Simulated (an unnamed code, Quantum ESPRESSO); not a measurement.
## Quantum ESPRESSO and the unnamed code on the carriers of WO3

Wanted: the same band-edge quantities of WO3 from two programs at one cell.

Main program and level: Quantum ESPRESSO 7.5 and the unnamed code; DFT PBEsol, scalar-relativistic, plane waves, PseudoDojo stringent norm-conserving pseudopotentials, in the first sound run; inputs show where later runs differ.

## (1) The structure

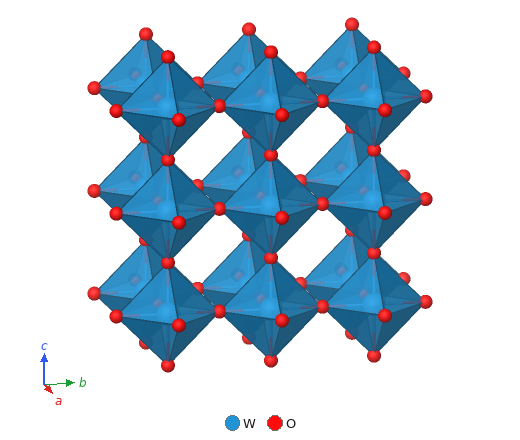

Start, viewed slightly off an axis; tungsten blue, oxygen red. 1×2×2 cells are drawn. Some periodic images of atoms are drawn too.

## (2) Ground state, Quantum ESPRESSO

The self-consistent density of the unstrained cell, on which its band runs build.

Input file scf.in:

```
&CONTROL
  calculation = 'scf'
  prefix      = 'x'
  outdir      = './tmp'
  pseudo_dir  = './pseudo'
  tprnfor     = .true.
  tstress     = .true.
/
&SYSTEM
  ibrav       = 0
  nat         = 4
  ntyp        = 2
  ecutwfc     = 92.0
  occupations = 'fixed'
  nbnd        = 18
/
&ELECTRONS
  conv_thr         = 1.0d-12
  mixing_beta      = 0.7
  electron_maxstep = 100
/
ATOMIC_SPECIES
 W     183.8400  W.upf
 O      15.9990  O.upf
CELL_PARAMETERS angstrom
     3.796187789    0.000000000    0.000000000
     0.000000000    3.796187789    0.000000000
     0.000000000    0.000000000    3.796187789
ATOMIC_POSITIONS crystal
 W      0.000000000   0.000000000   0.000000000
 O      0.000000000   0.000000000   0.500000000
 O      0.000000000   0.500000000   0.000000000
 O      0.500000000   0.000000000   0.000000000
K_POINTS automatic
 8 8 8 0 0 0
```

Command:

```console
> OMP_NUM_THREADS=1 mpirun -n 4 pw.x -nk 4 -in scf.in > scf.out
```

The log of the run:

```text
Program PWSCF v.7.5

     This program is part of the open-source Quantum ESPRESSO suite
     for quantum simulation of materials; please cite
         "P. Giannozzi et al., J. Phys.:Condens. Matter 21 395502 (2009);
         "P. Giannozzi et al., J. Phys.:Condens. Matter 29 465901 (2017);
         "P. Giannozzi et al., J. Chem. Phys. 152 154105 (2020);
     in publications or presentations arising from this work. More details at

     Message from routine setup:
     using ibrav=0 with symmetry is DISCOURAGED, use correct ibrav instead

     G-vector sticks info
     --------------------
     sticks:   dense  smooth     PW     G-vecs:    dense   smooth      PW
     Sum        1489    1489    437                43819    43819    6931

     Using Slab Decomposition

     bravais-lattice index     =            0
     lattice parameter (alat)  =       7.1738  a.u.
     unit-cell volume          =     369.1813 (a.u.)^3
     number of atoms/cell      =            4
     number of atomic types    =            2
     number of electrons       =        32.00
     number of Kohn-Sham states=           18
     kinetic-energy cutoff     =      92.0000  Ry
     charge density cutoff     =     368.0000  Ry
     scf convergence threshold =      1.0E-12
     mixing beta               =       0.7000
     number of iterations used =            8  plain     mixing
     Exchange-correlation= PBESOL
                           (   1   4  10   8   0   0   0)

     celldm(1)=   7.173755  celldm(2)=   0.000000  celldm(3)=   0.000000
     celldm(4)=   0.000000  celldm(5)=   0.000000  celldm(6)=   0.000000

     crystal axes: (cart. coord. in units of alat)
               a(1) = (   1.000000   0.000000   0.000000 )
               a(2) = (   0.000000   1.000000   0.000000 )
               a(3) = (   0.000000   0.000000   1.000000 )

     reciprocal axes: (cart. coord. in units 2 pi/alat)
               b(1) = (  1.000000  0.000000  0.000000 )
               b(2) = (  0.000000  1.000000  0.000000 )
               b(3) = (  0.000000  0.000000  1.000000 )

     PseudoPot. # 1 for W  read from file:
     ./pseudo/W.upf
     Pseudo is Norm-conserving + core correction, Zval = 14.0
     Using radial grid of 1396 points,  8 beta functions with:
                l(1) =   0
                l(2) =   0
                l(3) =   1
                l(4) =   1
                l(5) =   2
                l(6) =   2
                l(7) =   3
                l(8) =   3

     PseudoPot. # 2 for O  read from file:
     ./pseudo/O.upf
     Pseudo is Norm-conserving + core correction, Zval =  6.0
     Using radial grid of  936 points,  5 beta functions with:
                l(1) =   0
                l(2) =   0
                l(3) =   1
                l(4) =   1
                l(5) =   2

     atomic species   valence    mass     pseudopotential
     W                14.00   183.84000     W ( 1.00)
     O                 6.00    15.99900     O ( 1.00)

     48 Sym. Ops., with inversion, found

   Cartesian axes

     site n.     atom                  positions (alat units)
         1        W      tau(   1) = (   0.0000000   0.0000000   0.0000000  )
         2        O      tau(   2) = (   0.0000000   0.0000000   0.5000000  )
         3        O      tau(   3) = (   0.0000000   0.5000000   0.0000000  )
         4        O      tau(   4) = (   0.5000000   0.0000000   0.0000000  )

     number of k points=    35
                       cart. coord. in units 2pi/alat
        k(    1) = (   0.0000000   0.0000000   0.0000000), wk =   0.0039062
        k(    2) = (   0.0000000   0.0000000   0.1250000), wk =   0.0234375
        k(    3) = (   0.0000000   0.0000000   0.2500000), wk =   0.0234375
        k(    4) = (   0.0000000   0.0000000   0.3750000), wk =   0.0234375
        k(    5) = (   0.0000000   0.0000000  -0.5000000), wk =   0.0117188
        k(    6) = (   0.0000000   0.1250000   0.1250000), wk =   0.0468750
        k(    7) = (   0.0000000   0.1250000   0.2500000), wk =   0.0937500
        k(    8) = (   0.0000000   0.1250000   0.3750000), wk =   0.0937500
        k(    9) = (   0.0000000   0.1250000  -0.5000000), wk =   0.0468750
        k(   10) = (   0.0000000   0.2500000   0.2500000), wk =   0.0468750
        k(   11) = (   0.0000000   0.2500000   0.3750000), wk =   0.0937500
        k(   12) = (   0.0000000   0.2500000  -0.5000000), wk =   0.0468750
        k(   13) = (   0.0000000   0.3750000   0.3750000), wk =   0.0468750
        k(   14) = (   0.0000000   0.3750000  -0.5000000), wk =   0.0468750
        k(   15) = (   0.0000000  -0.5000000  -0.5000000), wk =   0.0117188
        k(   16) = (   0.1250000   0.1250000   0.1250000), wk =   0.0312500
[...]
k(   28) = (   0.2500000   0.2500000  -0.5000000), wk =   0.0468750
        k(   29) = (   0.2500000   0.3750000   0.3750000), wk =   0.0937500
        k(   30) = (   0.2500000   0.3750000  -0.5000000), wk =   0.0937500
        k(   31) = (   0.2500000  -0.5000000  -0.5000000), wk =   0.0234375
        k(   32) = (   0.3750000   0.3750000   0.3750000), wk =   0.0312500
        k(   33) = (   0.3750000   0.3750000  -0.5000000), wk =   0.0468750
        k(   34) = (   0.3750000  -0.5000000  -0.5000000), wk =   0.0234375
        k(   35) = (  -0.5000000  -0.5000000  -0.5000000), wk =   0.0039062

     Dense  grid:    43819 G-vectors     FFT dimensions: (  45,  45,  45)

     Initial potential from superposition of free atoms

     starting charge      31.9995, renormalised to      32.0000
     Starting wfcs are   22 randomized atomic wfcs

     per-process dynamical memory:    42.4 Mb

     Self-consistent Calculation

     iteration #  1     ecut=    92.00 Ry     beta= 0.70
     Davidson diagonalization with overlap
     ethr =  1.00E-02,  avg # of iterations =  2.0

     total energy              =    -249.82996301 Ry
     estimated scf accuracy    <       1.82200754 Ry

     iteration #  2     ecut=    92.00 Ry     beta= 0.70
     Davidson diagonalization with overlap
     ethr =  5.69E-03,  avg # of iterations =  6.1

     total energy              =    -249.69363182 Ry
     estimated scf accuracy    <       6.44563402 Ry

     iteration #  3     ecut=    92.00 Ry     beta= 0.70
     Davidson diagonalization with overlap
     ethr =  5.69E-03,  avg # of iterations =  4.6

     total energy              =    -250.80410935 Ry
     estimated scf accuracy    <       0.03528096 Ry

     iteration #  4     ecut=    92.00 Ry     beta= 0.70
     Davidson diagonalization with overlap
     ethr =  1.10E-04,  avg # of iterations =  5.0

     total energy              =    -250.81567821 Ry
[...]
iteration # 20     ecut=    92.00 Ry     beta= 0.70
     Davidson diagonalization with overlap
     ethr =  1.00E-13,  avg # of iterations =  1.0

     total energy              =    -250.82557484 Ry
     estimated scf accuracy    <          1.8E-12 Ry

     iteration # 21     ecut=    92.00 Ry     beta= 0.70
     Davidson diagonalization with overlap
     ethr =  1.00E-13,  avg # of iterations =  1.0

     total energy              =    -250.82557484 Ry
     estimated scf accuracy    <          1.8E-12 Ry

     iteration # 22     ecut=    92.00 Ry     beta= 0.70
     Davidson diagonalization with overlap
     ethr =  1.00E-13,  avg # of iterations =  1.0

     total energy              =    -250.82557484 Ry
     estimated scf accuracy    <          1.4E-12 Ry

     iteration # 23     ecut=    92.00 Ry     beta= 0.70
     Davidson diagonalization with overlap
     ethr =  1.00E-13,  avg # of iterations =  1.0

     total energy              =    -250.82557484 Ry
     estimated scf accuracy    <          1.1E-12 Ry

     iteration # 24     ecut=    92.00 Ry     beta= 0.70
     Davidson diagonalization with overlap
     ethr =  1.00E-13,  avg # of iterations =  1.0

     total energy              =    -250.82557484 Ry
     estimated scf accuracy    <          1.5E-12 Ry

     iteration # 25     ecut=    92.00 Ry     beta= 0.70
     Davidson diagonalization with overlap
     ethr =  1.00E-13,  avg # of iterations =  1.0

     End of self-consistent calculation

          k = 0.0000 0.0000 0.0000 (  5449 PWs)   bands (ev):

   -68.7094 -32.9166 -32.9166 -32.9166 -12.3316 -11.5142 -11.5142   2.9129
     2.9129   2.9129   4.8442   4.8442   4.8442   4.9834   4.9834   4.9834
     6.6334   6.6334

          k = 0.0000 0.0000 0.1250 (  5502 PWs)   bands (ev):

   -68.7093 -32.9282 -32.9160 -32.9160 -12.2544 -11.5109 -11.3983   2.3998
     2.8846   2.8846   4.3459   4.3459   4.4949   4.7984   4.9421   4.9421
     6.6416   7.3972

          k = 0.0000 0.0000 0.2500 (  5490 PWs)   bands (ev):

   -68.7091 -32.9559 -32.9147 -32.9147 -12.1269 -11.5029 -11.0163   0.9754
     2.7640   2.7640   3.6984   3.6984   3.9385   4.6900   4.9460   4.9460
     6.6617   8.6703

          k = 0.0000 0.0000 0.3750 (  5510 PWs)   bands (ev):

   -68.7089 -32.9835 -32.9134 -32.9134 -12.0541 -11.4949 -10.4963  -0.4574
     2.5430   2.5430   3.4060   3.4060   3.6457   4.5846   4.9530   4.9530
     6.6819   9.7503

          k = 0.0000 0.0000-0.5000 (  5478 PWs)   bands (ev):

   -68.7088 -32.9948 -32.9129 -32.9129 -12.0327 -11.4915 -10.2372  -1.0515
     2.4294   2.4294   3.3430   3.3430   3.5493   4.5418   4.9560   4.9560
     6.6904  10.1859

          k = 0.0000 0.1250 0.1250 (  5505 PWs)   bands (ev):

   -68.7092 -32.9277 -32.9275 -32.9155 -12.1691 -11.4443 -11.3534   2.3706
     2.3888   2.8621   3.6807   4.1763   4.5535   4.5738   4.6492   4.9308
     7.3394   7.4637

          k = 0.0000 0.1250 0.2500 (  5495 PWs)   bands (ev):

   -68.7090 -32.9554 -32.9263 -32.9142 -12.0313 -11.4099 -11.0072   0.9768
     2.2662   2.7590   2.9775   3.6158   4.1851   4.4808   4.6385   4.9339
     7.4111   8.6771

          k = 0.0000 0.1250 0.3750 (  5501 PWs)   bands (ev):

   -68.7088 -32.9829 -32.9250 -32.9129 -11.9570 -11.3985 -10.4908  -0.4550
     2.0178   2.5502   2.7303   3.3269   3.9355   4.4773   4.6539   4.8606
     7.4285   9.7541

          k = 0.0000 0.1250-0.5000 (  5488 PWs)   bands (ev):

[...]
7.4354  10.1891

          k = 0.0000 0.2500 0.2500 (  5489 PWs)   bands (ev):

[...]
8.5990   8.7653

          k = 0.0000 0.2500 0.3750 (  5487 PWs)   bands (ev):

[...]
8.6890   9.7638

          k = 0.0000 0.2500-0.5000 (  5492 PWs)   bands (ev):

[...]
8.6959  10.1968

          k = 0.0000 0.3750 0.3750 (  5498 PWs)   bands (ev):

[...]
9.7318   9.8061

          k = 0.0000 0.3750-0.5000 (  5494 PWs)   bands (ev):

[...]
9.7723  10.2047

          k = 0.0000-0.5000-0.5000 (  5472 PWs)   bands (ev):

[...]
10.2080  10.2080

          k = 0.1250 0.1250 0.1250 (  5491 PWs)   bands (ev):

[...]
7.7332   7.9141

          k = 0.1250 0.1250 0.2500 (  5493 PWs)   bands (ev):

[...]
k = 0.1250 0.1250 0.3750 (  5505 PWs)   bands (ev):

[...]
k = 0.1250 0.1250-0.5000 (  5514 PWs)   bands (ev):

[...]
k = 0.1250 0.2500 0.2500 (  5499 PWs)   bands (ev):

[...]
k = 0.1250 0.2500 0.3750 (  5494 PWs)   bands (ev):

[...]
k = 0.1250 0.2500-0.5000 (  5502 PWs)   bands (ev):

[...]
k = 0.1250 0.3750 0.3750 (  5503 PWs)   bands (ev):

[...]
k = 0.1250 0.3750-0.5000 (  5502 PWs)   bands (ev):

[...]
k = 0.1250-0.5000-0.5000 (  5492 PWs)   bands (ev):

[...]
k = 0.2500 0.2500 0.2500 (  5497 PWs)   bands (ev):

[...]
k = 0.2500 0.2500 0.3750 (  5509 PWs)   bands (ev):

[...]
k = 0.2500 0.2500-0.5000 (  5528 PWs)   bands (ev):

[...]
9.5763  10.6589

          k = 0.2500 0.3750 0.3750 (  5511 PWs)   bands (ev):

[...]
10.3123  10.4232

          k = 0.2500 0.3750-0.5000 (  5524 PWs)   bands (ev):

[...]
10.3771  10.7390

          k = 0.2500-0.5000-0.5000 (  5512 PWs)   bands (ev):

[...]
10.7486  10.7486

          k = 0.3750 0.3750 0.3750 (  5526 PWs)   bands (ev):

   -68.7079 -32.9769 -32.9766 -32.9766 -10.5565 -10.4036 -10.4036  -0.5725
    -0.5725   0.0185   0.8810   0.9357   0.9357   5.7347   5.7347   5.8419
    10.9064  11.0506

          k = 0.3750 0.3750-0.5000 (  5538 PWs)   bands (ev):

   -68.7078 -32.9880 -32.9762 -32.9761 -10.5006 -10.3986 -10.1721  -1.0730
    -0.5675  -0.0863   0.7138   0.7583   0.9313   5.7725   5.8439   5.9261
    11.0059  11.2725

          k = 0.3750-0.5000-0.5000 (  5520 PWs)   bands (ev):

   -68.7078 -32.9874 -32.9874 -32.9756 -10.4447 -10.1666 -10.1666  -1.1693
    -0.9369  -0.2299   0.5600   0.7507   0.7507   5.8869   5.8869   6.0333
    11.3221  11.3221

          k =-0.5000-0.5000-0.5000 (  5520 PWs)   bands (ev):

   -68.7077 -32.9868 -32.9868 -32.9868 -10.1611 -10.1611 -10.1611  -1.1673
    -1.1673  -0.6185   0.5750   0.5750   0.5750   6.0350   6.0350   6.0350
    11.6175  11.6175

     highest occupied, lowest unoccupied level (ev):     6.0350    6.6334

!    total energy              =    -250.82557484 Ry
     estimated scf accuracy    <          7.9E-15 Ry

     The total energy is the sum of the following terms:
     one-electron contribution =    -122.25893840 Ry
     hartree contribution      =      73.40629728 Ry
     xc contribution           =     -57.45825044 Ry
     ewald contribution        =    -144.51468328 Ry

     convergence has been achieved in  25 iterations

     Forces acting on atoms (cartesian axes, Ry/au):

     atom    1 type  1   force =     0.00000000    0.00000000    0.00000000
     atom    2 type  2   force =     0.00000000    0.00000000    0.00000000
     atom    3 type  2   force =     0.00000000    0.00000000    0.00000000
     atom    4 type  2   force =     0.00000000    0.00000000    0.00000000

     Total force =     0.000000     Total SCF correction =     0.000000

     Computing stress (Cartesian axis) and pressure

          total   stress  (Ry/bohr**3)                   (kbar)     P=        0.00
   0.00000001   0.00000000   0.00000000            0.00        0.00        0.00
   0.00000000   0.00000001   0.00000000            0.00        0.00        0.00
   0.00000000   0.00000000   0.00000001            0.00        0.00        0.00

     Writing all to output data dir ./tmp/x.save/ :
     XML data file, charge density, pseudopotentials, collected wavefunctions

   JOB DONE.
```

It took 29 s on 4 MPI ranks of Arm Neoverse V2, shared host; peak memory 0.1 GiB; 2 min of CPU time.

Numbers from this step:

```yaml
free_energy: -3412.6558 eV
energy_per_atom: -853.1639 eV
volume_per_atom: 13.68 Å³
pressure: 0 GPa
gap_on_the_ground_state_mesh: 0.5984 eV
```

At this level the gap is 0.60 eV on the k-mesh of the self-consistent run, which can miss the band edges.

(Part 1 of 5 ends here.)

[Launcher and loader lines and one remark on files are left out of these logs.]

[Logs are printed without paths, hosts, clocks, repeated set-up lines and the standing remarks that a program may print on its own settings, such as how far it seeks lower states.]

[Hosts, paths, dates, database ids (printed as entryN), source tags and the programs' standing remarks are cut or masked in the printed files.]
